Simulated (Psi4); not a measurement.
# C2H4O2 (SMILES COC=O) at PBE0/6-311+G(d,p)

What is the vertical singlet–triplet gap of C2H4O2 at PBE0/6-311+G**? 

The calculation is run with Psi4 1.11.

4 further runs of the same task are left out: 2 that didn't finish, 2 set aside as unsound or not needed.

**What is known from experiment.**

Raman jet spectroscopy of methyl methanoate diluted in helium and cooled in a supersonic expansion gives most of the fundamentals considered here [2]. The C=O stretch ν5 lies at 1755 cm⁻¹ [2]. In the CH₃ bending region, the symmetric bend ν6 is at 1465 cm⁻¹, the asymmetric bend ν7 at 1452 ± 4 cm⁻¹ and the umbrella mode ν8 at 1438 cm⁻¹ [2]. The in-plane C–H bend ν9 follows at 1370 cm⁻¹ and its out-of-plane counterpart ν13 at 1024 ± 4 cm⁻¹ [2]. The out-of-phase C–O/O–C stretch, mixed with in-plane CH₃ wagging, is at 1210 cm⁻¹ (ν10), the in-phase stretch at 928 cm⁻¹ (ν14), and the out-of-plane CH₃ wag, which may overlap ν11, at 1167 cm⁻¹ (ν12) [2]. Of the skeletal modes, ν15, which combines O=C–O and C–O–C bending with opposite signs, is at 769 cm⁻¹, and the C–O–C=O torsion ν16 at 332 ± 4 cm⁻¹ [2]. The C–O–C bend ν17 appears as an asymmetric double peak at 312 and 315 cm⁻¹ [2]. The values given with ± 4 cm⁻¹ are for bands without a sharp Q-branch and are mean positions of rotational maxima, not resolved band origins [2].

For the methyl torsion ν18, the jet spectrum gives 132 ± 4 cm⁻¹, again from rotational maxima, in agreement with an earlier infrared value of 130 cm⁻¹ quoted in the same work [2]. The very low barrier of this torsion in methyl esters, about 5 kJ mol⁻¹, leads the source to regard the mode as unsuitable for benchmarking harmonic calculations [2]. In an argon matrix at 11 K, formed by recondensing irradiated methanol ice, the C=O stretch is found at 1746.7 cm⁻¹ [1]. This is about 8 cm⁻¹ below the jet value, a difference that may reflect the argon environment. A harmonic calculation omits the anharmonicity that lowers the measured C=O fundamental, typically by roughly 30 cm⁻¹.

Sources

[1] "VIZSLA -- Versatile Ice Zigzag Sublimation Setup for Laboratory Astrochemistry" (2021, arXiv:2107.00445)
[2] "Quantifying Conformational Isomerism in Chain Molecules by Linear Raman Spectroscopy: The Case of Methyl Esters" (2021, doi:10.3390/molecules26154523)

The runs below aren't set against these values.

### 1 The structure to begin with

The species is C2H4O2 (8 atoms), meant as a singlet with charge 0. As SMILES, `COC=O`. The coordinates come from a PBE0-D4/def2-TZVP relaxation. This is one conformer, not always the lowest.

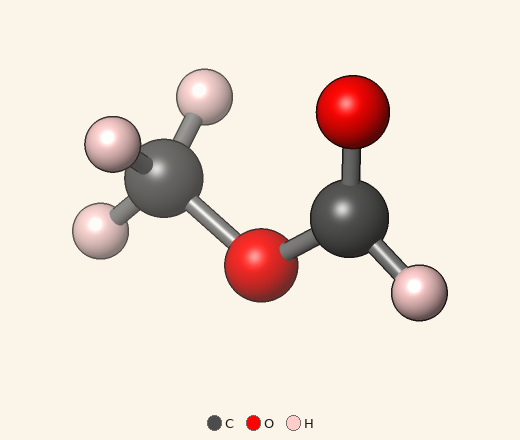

The structure, seen from a chosen angle (carbon dark grey, oxygen red, hydrogen pink).

### 2 Energy and gradient at PBE0/6-311+G(d,p)

c2h4o2.xyz reads:

```xyz
8
C2H4O2
C      0.012500     1.014000    -0.113700
O      0.065700    -0.091700     0.787600
C      0.016500    -1.291800     0.216700
O     -0.066200    -1.504700    -0.957200
H     -0.916500     0.996100    -0.684900
H      0.062500     1.905400     0.506600
H      0.853900     0.981700    -0.806900
H      0.064000    -2.066100     0.996100
```

c2h4o2_ase.py reads:

```python
import numpy as np
from ase.calculators.psi4 import Psi4
from ase.io import read

atoms = read('c2h4o2.xyz')
calc = Psi4(atoms=atoms, method='pbe0', basis='6-311+G**', memory='1600MB', num_threads=1, charge=0, multiplicity=1, label='c2h4o2', reference='rks')
calc.psi4.set_options({'puream': True, 'e_convergence': 1e-09, 'd_convergence': 1e-08, 'scf_type': 'pk', 'dft_radial_points': 99, 'dft_spherical_points': 590})
atoms.calc = calc

forces = atoms.get_forces()
print(f'energy: {atoms.get_potential_energy():.6f} eV')
print('forces / eV A^-1')
print(np.round(forces, 5))
```

Started as:

```sh
$ python c2h4o2_ase.py
```

c2h4o2.dat:

```text
gradient() will perform analytic gradient computation.

   => Loading Basis Set <=

    Name: 6-311+G**
    Role: ORBITAL
    Keyword: BASIS

         ---------------------------------------------------------
                                   SCF
                              RKS Reference
                        1 Threads,   1525 MiB Core
         ---------------------------------------------------------

  ==> Geometry <==

    Molecular point group: c1
    Full point group: C1

    Geometry (in Angstrom), charge = 0, multiplicity = 1:

       Center              X                  Y                   Z               Mass
    ------------   -----------------  -----------------  -----------------  -----------------
         C            0.005762330008     1.464450751548    -0.089279396088    12.000000000000
         O            0.058962330008     0.358750751548     0.812020603912    15.994914619570
         C            0.009762330008    -0.841349248452     0.241120603912    12.000000000000
         O           -0.072937669992    -1.054249248452    -0.932779396088    15.994914619570
         H           -0.923237669992     1.446550751548    -0.660479396088     1.007825032230
         H            0.055762330008     2.355850751548     0.531020603912     1.007825032230
         H            0.847162330008     1.432150751548    -0.782479396088     1.007825032230
         H            0.057262330008    -1.615649248452     1.020520603912     1.007825032230

  Running in c1 symmetry.

  Rotational constants: A =      0.67807  B =      0.23229  C =      0.17885 [cm^-1]
  Rotational constants: A =  20327.98553  B =   6964.00813  C =   5361.69468 [MHz]
  Nuclear repulsion =  122.958865102773274

  Charge       = 0
  Multiplicity = 1
  Electrons    = 32
  Nalpha       = 16
  Nbeta        = 16

  ==> Algorithm <==

  SCF Algorithm Type is PK.
  DIIS enabled.
  MOM disabled.
  Fractional occupation disabled.
  Guess Type is SAD.
  Energy threshold   = 1.00e-09
  Density threshold  = 1.00e-08
  Integral threshold = 1.00e-12

  ==> Primary Basis <==

  Basis Set: 6-311+G**
    Blend: 6-311+G**
    Number of shells: 56
    Number of basis functions: 112
    Number of Cartesian functions: 116
    Spherical Harmonics?: true
    Max angular momentum: 2

  ==> DFT Potential <==

   => LibXC <=

    Version 7.1.2

   => Composite Functional: PBE0 <=

    PBE0 Hyb-GGA Exchange-Correlation Functional

    Deriv               =              1
    GGA                 =           TRUE
    Meta                =          FALSE

    Exchange Hybrid     =           TRUE
    MP2 Hybrid          =          FALSE

   => Exchange Functionals <=

    0.7500   Perdew, Burke & Ernzerhof

   => Exact (HF) Exchange <=

    0.2500               HF

   => Correlation Functionals <=

    1.0000   Perdew, Burke & Ernzerhof

   => LibXC Density Thresholds  <==

    XC_HYB_GGA_XC_PBEH:  1.00E-15

   => Molecular Quadrature <=

    Radial Scheme          =       TREUTLER
    Pruning Scheme         =           NONE
    Nuclear Scheme         =       TREUTLER

    Blocking Scheme        =         OCTREE
    BS radius alpha        =              1
    Pruning alpha          =              1
    Radial Points          =             99
    Spherical Points       =            590
    Total Points           =         447447
    Total Blocks           =           3192
    Max Points             =            256
    Max Functions          =            112
    Weights Tolerance      =       1.00E-15

  ==> Integral Setup <==

  Using in-core PK algorithm.
   Calculation information:
      Number of atoms:                   8
      Number of AO shells:              56
      Number of primitives:            100
      Number of atomic orbitals:       116
      Number of basis functions:       112

      Integral cutoff                 1.00e-12
      Number of threads:                 1

  Performing in-core PK
  Using 40049912 doubles for integral storage.
  We computed 1206617 shell quartets total.
  Whereas there are 1274406 unique shell quartets.

  ==> DiskJK: Disk-Based J/K Matrices <==

    J tasked:                  Yes
    K tasked:                  Yes
    wK tasked:                  No
    Memory [MiB]:             1029
    Schwarz Cutoff:          1E-12

  Cached 9.1% of DFT collocation blocks in 0.107 [GiB].

  Minimum eigenvalue in the overlap matrix is 1.0620006949E-03.
  Reciprocal condition number of the overlap matrix is 1.2109089537E-04.
    Using symmetric orthogonalization.

  ==> Pre-Iterations <==

  SCF Guess: Superposition of Atomic Densities via on-the-fly atomic UHF (no occupation information).

   -------------------------
    Irrep   Nso     Nmo
   -------------------------
     A        112     112
   -------------------------
    Total     112     112
   -------------------------

  ==> Iterations <==

                        Total Energy        Delta E     RMS |[F,P]|

   @RKS iter SAD:  -228.29037846207447   -2.28290e+02   0.00000e+00
   @RKS iter   1:  -228.65704605963737   -3.66668e-01   6.56025e-03 DIIS/ADIIS
   @RKS iter   2:  -228.49042856126465    1.66617e-01   8.81972e-03 DIIS/ADIIS
   @RKS iter   3:  -228.85688469721600   -3.66456e-01   2.02115e-03 DIIS/ADIIS
   @RKS iter   4:  -228.87555048443181   -1.86658e-02   5.82816e-04 DIIS/ADIIS
   @RKS iter   5:  -228.87685570685593   -1.30522e-03   2.49220e-04 DIIS/ADIIS
   @RKS iter   6:  -228.87712629020368   -2.70583e-04   3.91124e-05 DIIS
   @RKS iter   7:  -228.87713305258200   -6.76238e-06   8.04305e-06 DIIS
   @RKS iter   8:  -228.87713336888888   -3.16307e-07   2.69851e-06 DIIS
   @RKS iter   9:  -228.87713340847827   -3.95894e-08   2.22921e-07 DIIS
   @RKS iter  10:  -228.87713340886847   -3.90202e-10   4.44906e-08 DIIS
   @RKS iter  11:  -228.87713340888257   -1.40972e-11   1.58931e-08 DIIS
   @RKS iter  12:  -228.87713340888450   -1.93268e-12   1.70059e-09 DIIS
  Energy and wave function converged.

  ==> Post-Iterations <==

   Electrons on quadrature grid:
      Ntotal   =   32.0000018050 ; deviation = 1.805e-06

    Orbital Energies [Eh]
    ---------------------

    Doubly Occupied:

       1A    -19.267190     2A    -19.206111     3A    -10.355626
       4A    -10.282771     5A     -1.158422     6A     -1.068467
       7A     -0.772822     8A     -0.622973     9A     -0.561481
      10A     -0.513302    11A     -0.504039    12A     -0.446863
      13A     -0.421687    14A     -0.386876    15A     -0.334963
      16A     -0.309822

    Virtual:

      17A     -0.003221    18A      0.015815    19A      0.033197
      20A      0.047988    21A      0.054302    22A      0.056257
      23A      0.082815    24A      0.093169    25A      0.129778
      26A      0.151284    27A      0.155311    28A      0.176688
      29A      0.193722    30A      0.200126    31A      0.237501
      32A      0.237730    33A      0.242352    34A      0.264309
      35A      0.281740    36A      0.288003    37A      0.312423
      38A      0.324723    39A      0.346874    40A      0.425699
      41A      0.455644    42A      0.474474    43A      0.524542
      44A      0.559918    45A      0.565602    46A      0.602578
      47A      0.604537    48A      0.680604    49A      0.697449
      50A      0.724742    51A      0.859208    52A      0.871945
      53A      0.975809    54A      0.984220    55A      1.072654
      56A      1.116933    57A      1.122448    58A      1.157279
      59A      1.178783    60A      1.193692    61A      1.310249
      62A      1.366197    63A      1.434876    64A      1.442365
      65A      1.471865    66A      1.532867    67A      1.534195
      68A      1.624078    69A      1.656047    70A      1.687199
      71A      1.689687    72A      1.792197    73A      1.813837
      74A      1.836092    75A      2.011466    76A      2.104818
      77A      2.109970    78A      2.221109    79A      2.376067
      80A      2.430986    81A      2.480422    82A      2.514288
      83A      2.517954    84A      2.578434    85A      2.623922
      86A      2.630775    87A      2.852378    88A      2.854701
      89A      2.882224    90A      3.032046    91A      3.043139
      92A      3.103344    93A      3.218923    94A      3.242811
      95A      3.391423    96A      3.518613    97A      3.616879
      98A      3.793883    99A      3.805105   100A      3.879331
     101A      4.045764   102A      4.070770   103A      4.993198
     104A      5.049291   105A      5.147589   106A      5.346640
     107A      5.649990   108A      5.873150   109A     23.982149
     110A     23.996613   111A     49.989184   112A     50.100223

    Final Occupation by Irrep:
              A
    DOCC [    16 ]
    NA   [    16 ]
    NB   [    16 ]

  @RKS Final Energy:  -228.87713340888450

   => Energetics <=

    Nuclear Repulsion Energy =            122.9588651027732737
    One-Electron Energy =                -555.3884997434003026
    Two-Electron Energy =                 225.7723560009470418
    DFT Exchange-Correlation Energy =     -22.2198547692045345
    Empirical Dispersion Energy =           0.0000000000000000
    VV10 Nonlocal Energy =                  0.0000000000000000
    Total Energy =                       -228.8771334088845038

Computation Completed

Properties will be evaluated at   0.000000,   0.000000,   0.000000 [a0]

Properties computed using the SCF density matrix

 Multipole Moments:

 ------------------------------------------------------------------------------------
     Multipole            Electronic (a.u.)      Nuclear  (a.u.)        Total (a.u.)
 ------------------------------------------------------------------------------------

 L = 1.  Multiply by 2.5417464519 to convert [e a0] to [Debye]
 Dipole X            :          0.0024646            0.0345717            0.0370363
 Dipole Y            :         -2.7983953            3.3892693            0.5908740
 Dipole Z            :          0.3661188            0.1012125            0.4673312
 Magnitude           :                                                    0.7542561

 ------------------------------------------------------------------------------------

	total time  =         32 seconds =       0.53 minutes

         ------------------------------------------------------------
                                   SCF GRAD
         ------------------------------------------------------------

  ==> Geometry <==

    Molecular point group: c1
    Full point group: C1

    Geometry (in Angstrom), charge = 0, multiplicity = 1:

       Center              X                  Y                   Z               Mass
    ------------   -----------------  -----------------  -----------------  -----------------
         C            0.005762330008     1.464450751548    -0.089279396088    12.000000000000
         O            0.058962330008     0.358750751548     0.812020603912    15.994914619570
         C            0.009762330008    -0.841349248452     0.241120603912    12.000000000000
         O           -0.072937669992    -1.054249248452    -0.932779396088    15.994914619570
         H           -0.923237669992     1.446550751548    -0.660479396088     1.007825032230
         H            0.055762330008     2.355850751548     0.531020603912     1.007825032230
         H            0.847162330008     1.432150751548    -0.782479396088     1.007825032230
         H            0.057262330008    -1.615649248452     1.020520603912     1.007825032230

  Nuclear repulsion =  122.958865102773274

  ==> Basis Set <==

  Basis Set: 6-311+G**
    Blend: 6-311+G**
    Number of shells: 56
    Number of basis functions: 112
    Number of Cartesian functions: 116
    Spherical Harmonics?: true
    Max angular momentum: 2

  ==> DirectJKGrad: Integral-Direct SCF Gradients <==

    Gradient:                    1
    J tasked:                  Yes
    K tasked:                  Yes
    wK tasked:                  No
    Integrals threads:           1
    Schwarz Cutoff:          1E-12

  ==> DFT Potential <==

   => LibXC <=

    Version 7.1.2

   => Composite Functional: PBE0 <=

    PBE0 Hyb-GGA Exchange-Correlation Functional

    Deriv               =              1
    GGA                 =           TRUE
    Meta                =          FALSE

    Exchange Hybrid     =           TRUE
    MP2 Hybrid          =          FALSE

   => Exchange Functionals <=

    0.7500   Perdew, Burke & Ernzerhof

   => Exact (HF) Exchange <=

    0.2500               HF

   => Correlation Functionals <=

    1.0000   Perdew, Burke & Ernzerhof

   => LibXC Density Thresholds  <==

    XC_HYB_GGA_XC_PBEH:  1.00E-15

   => Molecular Quadrature <=

    Radial Scheme          =       TREUTLER
    Pruning Scheme         =           NONE
    Nuclear Scheme         =       TREUTLER

    Blocking Scheme        =         OCTREE
    BS radius alpha        =              1
    Pruning alpha          =              1
    Radial Points          =             99
    Spherical Points       =            590
    Total Points           =         447447
    Total Blocks           =           3192
    Max Points             =            256
    Max Functions          =            112
    Weights Tolerance      =       1.00E-15

  -Total Gradient:
     Atom            X                  Y                   Z
    ------   -----------------  -----------------  -----------------
       1        0.000043705084    -0.001172857500     0.000512006091
       2       -0.000056082348    -0.000438427055    -0.000909961615
       3       -0.000235536419     0.001708201019    -0.003442154309
       4        0.000262923138     0.000499856372     0.003684599335
       5        0.000640534822    -0.000030511719     0.000255307902
       6       -0.000032639075    -0.000439151438    -0.000421890587
       7       -0.000622470829    -0.000026074509     0.000365418042
       8       -0.000000425138    -0.000107188673    -0.000042526016

	total time  =         10 seconds =       0.17 minutes
```

On the terminal:

```text
energy: -6228.064029 eV
forces / eV A^-1
[[-2.2500e-03  6.0310e-02 -2.6330e-02]
 [ 2.8800e-03  2.2540e-02  4.6790e-02]
 [ 1.2110e-02 -8.7840e-02  1.7700e-01]
 [-1.3520e-02 -2.5700e-02 -1.8947e-01]
 [-3.2940e-02  1.5700e-03 -1.3130e-02]
 [ 1.6800e-03  2.2580e-02  2.1690e-02]
 [ 3.2010e-02  1.3400e-03 -1.8790e-02]
 [ 2.0000e-05  5.5100e-03  2.1900e-03]]
```

Run time: 45 s. Hardware: 1 thread of Intel Xeon Platinum 8375C at 2.90GHz (Ice Lake), shared host; peak memory 0.66 GiB.

(Continued in part 2 of 2.)
